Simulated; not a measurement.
**B₂Cl (quartet): correlated methods under varied settings**

Aim: run B₂Cl (quartet) at one geometry under a spread of methods and options, and see what each costs and gives.

The runs use an electronic-structure code, Gaussian basis; the settings change from run to run.

32 further runs of the same task are left out: 7 for a known fault of the program, 14 that didn't finish, 11 set aside as unsound or not needed.

## (1) The system

The geometry is a PBE0/def2-TZVP stationary point (not a proven minimum).

3 atoms, charge 0, spin multiplicity 4.

Atoms are counted from 1 here; the program's logs count them from 0.

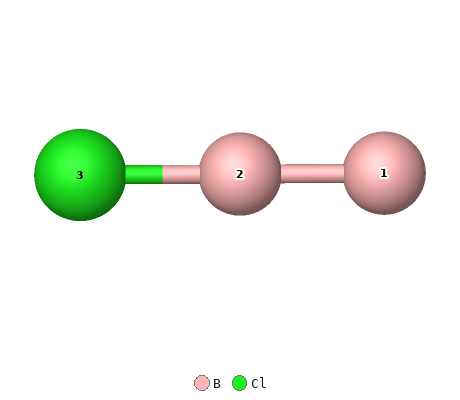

The geometry (boron pink, chlorine green); atoms are numbered from 1 in the order of the file.

## (2) HF/cc-pVDZ

Contents of in.yaml:

```yaml
crystal:
  periodic: [false, false, false]
  atoms:
    - {symbol: B, position_ang: [0.000000, 0.000000, -1.572000]}
    - {symbol: B, position_ang: [0.000000, 0.000000, -0.055600]}
    - {symbol: Cl, position_ang: [0.000000, 0.000000, 1.627600]}
basis:
  gaussian: {orbitals: cc-pVDZ}
magnetization: {spin_polarized: false, initial_magnetization: 3}
hamiltonian: {xc: hf}
output: {forces: true, orbitals: {seedname: orbitals}}
```

The run is started by

```console
dft run in.yaml --threads 1 --pin off --events-out ev --progress --plain --max-ram 2393MiB
```

What it wrote:

```text
Functional definition: HF
  name "HF"
  cite "Fock, Z. Phys. 61, 126 (1930) doi:10.1007/BF01340294"
  parent pbe
  exchange = exact_x
  correlation = 0
460 factors; integrals over basis functions are off by at most 1.3e-3 eV
mean field evaluation 1: about -13842.6510 eV, gradient 1.1e1 eV
mean field evaluation 2: about -13842.8041 eV, gradient 1.1e1 eV
mean field evaluation 4: about -13844.3061 eV, gradient 2.1e0 eV
mean field evaluation 8: about -13844.3543 eV, gradient 3.2e-1 eV
mean field evaluation 16: about -13844.3557 eV, gradient 4.8e-5 eV
mean field -13844.35571960 eV, -508.7706886539 hartree, gradient 4.8e-5 eV, S^2 3.750000; 0 other end points of the search recorded, 0 dependent functions left out
the calculation of the forces begins
reference -13844.35571960 eV, -508.7706886539 hartree; 15, 12 occupied and 31, 34 virtual orbitals, 460 factors
Total energy: -13844.35571960 eV, -508.7706886539 hartree
Atom 0 at     0.000000     0.000000    -1.572000 Å, force    -0.000000     0.000000     0.063588 eV/Å
Atom 1 at     0.000000     0.000000    -0.055600 Å, force     0.000000    -0.000000    -0.846712 eV/Å
Atom 2 at     0.000000     0.000000     1.627600 Å, force    -0.000000     0.000000     0.783124 eV/Å
Dipole moment:    -0.000000    -0.000000     0.195530 e Å
```

Run time: 2.2 s. Hardware: 1 thread of AMD EPYC, shared host.

## (3) MRCISD+Q(relaxed)(7,6)/STO-3G

Changes to in.yaml since step 2:

```diff
@@ -7,5 +7,4 @@
 basis:
-  gaussian: {orbitals: cc-pVDZ}
+  gaussian: {orbitals: STO-3G, point_charges: [{charge: 1.00, position_ang: [2.607, -0.998, 0.219]}]}
 magnetization: {spin_polarized: false, initial_magnetization: 3}
-hamiltonian: {xc: hf}
-output: {forces: true, orbitals: {seedname: orbitals}}
+correlation: {method: fic_mrcisd_q_relaxed, electrons: all, active_space: {window: {electrons: 7, orbitals: 6}}}
```

The command is unchanged.

What it wrote, cut to the lines that bear on the results:

```text
Functional definition: HF
  name "HF"
  cite "Fock, Z. Phys. 61, 126 (1930) doi:10.1007/BF01340294"
  parent pbe
[...]
222 factors; integrals over basis functions are off by at most 2.2e-4 eV
[...]
mean field -13691.72560611 eV, -503.1616354395 hartree, gradient 1.7e-6 eV, S^2 3.750000; 0 other end points of the search recorded, 0 dependent functions left out
reference -13691.72560611 eV, -503.1616354395 hartree; 15, 12 occupied and 4, 7 virtual orbitals, 222 factors
state -13692.06634574 eV, -503.1741573900 hartree
contracted CI cycle   1: correlation 0.00000000 eV, 0.0000000000 hartree, residual 9.02e0 eV
contracted CI cycle   2: correlation -1.71333622 eV, -0.0629639446 hartree, residual 2.31e0 eV
contracted CI cycle   3: correlation -1.86322949 eV, -0.0684724210 hartree, residual 8.64e-1 eV
contracted CI cycle   4: correlation -1.88328902 eV, -0.0692095949 hartree, residual 3.66e-1 eV
contracted CI cycle   5: correlation -1.88670241 eV, -0.0693350346 hartree, residual 1.47e-1 eV
contracted CI cycle   6: correlation -1.88720995 eV, -0.0693536864 hartree, residual 6.47e-2 eV
contracted CI cycle   7: correlation -1.88731572 eV, -0.0693575735 hartree, residual 2.65e-2 eV
contracted CI cycle   8: correlation -1.88733337 eV, -0.0693582220 hartree, residual 1.01e-2 eV
contracted CI cycle   9: correlation -1.88733617 eV, -0.0693583248 hartree, residual 4.12e-3 eV
contracted CI cycle  10: correlation -1.88733658 eV, -0.0693583399 hartree, residual 1.44e-3 eV
state -13692.06634574 eV, -503.1741573900 hartree; corrected -13694.06793963 eV, -503.2477146088 hartree
Total energy: -13694.06793963 eV, -503.2477146088 hartree
```

It took 3.5 s on 1 thread of AMD EPYC, shared host.

From the report: 90 determinants; active occupations 2.00, 1.98, 1.00, 1.00, 1.00, 0.02.

## (4) MP2 on UHF/cc-pVDZ

Contents of in.yaml:

```yaml
crystal:
  periodic: [false, false, false]
  atoms:
    - {symbol: B, position_ang: [0.000000, 0.000000, -1.572000]}
    - {symbol: B, position_ang: [0.000000, 0.000000, -0.055600]}
    - {symbol: Cl, position_ang: [0.000000, 0.000000, 1.627600]}
basis:
  gaussian: {orbitals: cc-pVDZ}
magnetization: {spin_polarized: true, initial_magnetization: 3}
correlation: {method: mp2, electrons: all}
scf: {lower_state_search: off}
output: {forces: true}
```

Launched as before.

What it wrote, cut to the lines that bear on the results:

```text
Functional definition: HF
  name "HF"
  cite "Fock, Z. Phys. 61, 126 (1930) doi:10.1007/BF01340294"
  parent pbe
[...]
460 factors; integrals over basis functions are off by at most 1.3e-3 eV
[...]
mean field -13844.39224170 eV, -508.7720308162 hartree, gradient 5.4e-6 eV, S^2 3.753986; 0 other end points of the search recorded, 0 dependent functions left out
reference -13844.39224170 eV, -508.7720308162 hartree; 15, 12 occupied and 31, 34 virtual orbitals, 460 factors
second order -6.58485495 eV of doubles, -0.00000000 eV of singles
[...]
Total energy: -13850.97709665 eV, -509.0140197724 hartree
Atom 0 at     0.000000     0.000000    -1.572000 Å, force    -0.000000    -0.000000    -0.759433 eV/Å
Atom 1 at     0.000000     0.000000    -0.055600 Å, force     0.000000     0.000000     0.148483 eV/Å
Atom 2 at     0.000000     0.000000     1.627600 Å, force     0.000000    -0.000000     0.610950 eV/Å
Dipole moment:    -0.000000    -0.000000     0.235373 e Å
Checks for a lower state left out: starts, cluster_reference, orbital_swaps, neighbouring_geometries, increment
```

Run time: 2.7 s. Hardware: 1 thread of AMD EPYC, shared host.

From the report: ⟨S²⟩ of the determinant 3.754 (pure quartet: 3.75).

## (5) CCSD on ROHF/def2-SVP

Contents of in.yaml:

```yaml
crystal:
  periodic: [false, false, false]
  atoms:
    - {symbol: B, position_ang: [0.000000, 0.000000, -1.572000]}
    - {symbol: B, position_ang: [0.000000, 0.000000, -0.055600]}
    - {symbol: Cl, position_ang: [0.000000, 0.000000, 1.627600]}
basis:
  gaussian: {orbitals: def2-SVP, fitting: {mean_field: def2-universal-jkfit}}
magnetization: {spin_polarized: false, initial_magnetization: 3}
correlation: {method: ccsd, electrons: outside_noble_gas}
```

Same command.

What it wrote, cut to the lines that bear on the results:

```text
Functional definition: HF
  name "HF"
  cite "Fock, Z. Phys. 61, 126 (1930) doi:10.1007/BF01340294"
  parent pbe
[...]
278 factors; integrals over basis functions are off by at most 3.1e-2 eV
[...]
mean field -13839.07932530 eV, -508.5767847400 hartree, gradient 1.9e-6 eV, S^2 3.750000; 0 other end points of the search recorded, 0 dependent functions left out
[...]
7 core orbitals not correlated: weight in the atoms' cores, before any rotation towards them, 1.000 or more for the frozen orbitals, at most 0.000 for the correlated occupied ones
reference -13839.07932530 eV, -508.5767847400 hartree; 8, 5 occupied and 31, 34 virtual orbitals, 278 factors
second order -6.35397075 eV of doubles, -0.02161567 eV of singles
cycle   1  -6.89375749 eV  change   -5.2e-1 eV  update   6.9e-2
[...]
cycle  10  -7.13884965 eV  change    6.4e-6 eV  update   1.2e-5
Total energy: -13846.21817495 eV, -508.8391326258 hartree
```

Run time: 3.4 s. Hardware: 1 thread of AMD EPYC, shared host.

From the report: correlation -7.1388 eV; T1 0.020; largest double amplitude 0.08.

## (6) CCSD/6-31G

Changes to in.yaml since step 5:

```diff
@@ -7,4 +7,6 @@
 basis:
-  gaussian: {orbitals: def2-SVP, fitting: {mean_field: def2-universal-jkfit}}
+  gaussian: {orbitals: 6-31G, fitting: {mean_field: def2-universal-jkfit}}
 magnetization: {spin_polarized: false, initial_magnetization: 3}
+hamiltonian: {xc: {name: r2SCAN}}
 correlation: {method: ccsd, electrons: outside_noble_gas}
+output: {forces: true}
```

The command is unchanged.

What it wrote, cut to the lines that bear on the results:

```text
Functional definition: r2SCAN
  name "r2SCAN"
  cite "Furness, Kaplan, Ning, Perdew & Sun, J. Phys. Chem. Lett. 11, 8208 (2020) doi:10.1021/acs.jpclett.0c02405"
  cite "Furness, Kaplan, Ning, Perdew & Sun, J. Phys. Chem. Lett. 11, 9248 (2020) doi:10.1021/acs.jpclett.0c03077"
  parent r2scan
[...]
278 factors; integrals over basis functions are off by at most 3.9e-3 eV
[...]
mean field -13868.05441719 eV, -509.6415997267 hartree, gradient 4.5e-6 eV, S^2 3.750000; 0 other end points of the search recorded, 0 dependent functions left out
7 core orbitals not correlated: weight in the atoms' cores, before any rotation towards them, 1.000 or more for the frozen orbitals, at most 0.000 for the correlated occupied ones
reference -13842.15125495 eV, -508.6896760721 hartree; 8, 5 occupied and 16, 19 virtual orbitals, 278 factors
second order -3.08984856 eV of doubles, -0.21764688 eV of singles
cycle   1  -3.47641867 eV  change   -1.8e-1 eV  update   7.3e-2
[...]
cycle  11  -3.66887827 eV  change    1.1e-7 eV  update   1.8e-6
[...]
Total energy: -13845.82013321 eV, -508.8245048616 hartree
Atom 0 at     0.000000     0.000000    -1.572000 Å, force    -0.000000     0.000000    -0.738578 eV/Å
Atom 1 at     0.000000     0.000000    -0.055600 Å, force     0.000000     0.000000    -1.557915 eV/Å
Atom 2 at     0.000000     0.000000     1.627600 Å, force    -0.000000     0.000000     2.296493 eV/Å
Dipole moment:    -0.000000    -0.000000     0.025335 e Å
```

It took 8.1 s on 1 thread of AMD EPYC, shared host.

From the report: correlation -3.6689 eV; T1 0.015; largest double amplitude 0.09. The orbitals are Kohn-Sham ones, so correlation energy and T1 don't compare with those on Hartree-Fock orbitals.

## (7) CCSD(T) on ROHF/6-31G*

Contents of in.yaml:

```yaml
crystal:
  periodic: [false, false, false]
  atoms:
    - {symbol: B, position_ang: [0.000000, 0.000000, -1.572000]}
    - {symbol: B, position_ang: [0.000000, 0.000000, -0.055600]}
    - {symbol: Cl, position_ang: [0.000000, 0.000000, 1.627600]}
basis:
  gaussian: {orbitals: "6-31G*"}
magnetization: {spin_polarized: false, initial_magnetization: 3}
correlation: {method: ccsd_t, electrons: all}
accuracy: high
```

Launched as before.

What it wrote, cut to the lines that bear on the results:

```text
Functional definition: HF
  name "HF"
  cite "Fock, Z. Phys. 61, 126 (1930) doi:10.1007/BF01340294"
  parent pbe
[...]
887 factors; integrals over basis functions are off by at most 3.9e-9 eV
[...]
mean field -13843.58246560 eV, -508.7422720937 hartree, gradient 1.1e-8 eV, S^2 3.750000; 0 other end points of the search recorded, 0 dependent functions left out
[...]
reference -13843.58246560 eV, -508.7422720937 hartree; 15, 12 occupied and 34, 37 virtual orbitals, 887 factors
second order -6.77388829 eV of doubles, -0.02460671 eV of singles
cycle   1  -7.28949340 eV  change   -4.9e-1 eV  update   6.9e-2
[...]
cycle  22  -7.53881787 eV  change  -7.9e-10 eV  update   1.4e-9
perturbative correction -0.25214897 eV, -0.0092663038 hartree
Total energy: -13851.37343244 eV, -509.0285848440 hartree
```

It took 17 s on 1 thread of AMD EPYC, shared host; peak memory 0.27 GiB.

From the report: correlation -7.7910 eV; T1 0.014; largest double amplitude 0.08.

## (8) The runs in one table

Where basis and cores are those of an earlier UCCSDT(Q)/cc-pVDZ run (-13851.7687 eV), and the state is the same kind, the miss against it is given.

| level | correlated | functions | energy (eV) | from UCCSDT(Q) (meV) | time |
| --- | --- | --- | --- | --- | --- |
| HF/cc-pVDZ |  | 46 | -13844.3557 | 7413.0 | 2.2 s |
| MRCISD+Q(relaxed)(7,6)/STO-3G (beside a point charge) | all | 19 | -13694.0679 |  | 3.5 s |
| MP2 on UHF/cc-pVDZ | all | 46 | -13850.9771 |  | 2.7 s |
| CCSD on ROHF/def2-SVP | outside noble gas | 46 | -13846.2182 |  | 3.4 s |
| CCSD/6-31G (on r2SCAN orbitals) | outside noble gas | 31 | -13845.8201 |  | 8.1 s |
| CCSD(T) on ROHF/6-31G* | all | 49 | -13851.3734 |  | 17 s |

## (9) Summary of results

| quantity | value |
| --- | --- |
| runs | 6 |
| quickest | HF/cc-pVDZ, 2.2 s |
| slowest | CCSD(T) on ROHF/6-31G*, 17 s |

What this shows: Total energies in different bases, with other cores or another treatment of relativity can't be set against each other. CCSD(T) on ROHF/6-31G* took 8 times as long as HF/cc-pVDZ; the jobs differ in more than the method. Hartree-Fock, CASSCF and CASCI lack dynamic correlation by design.
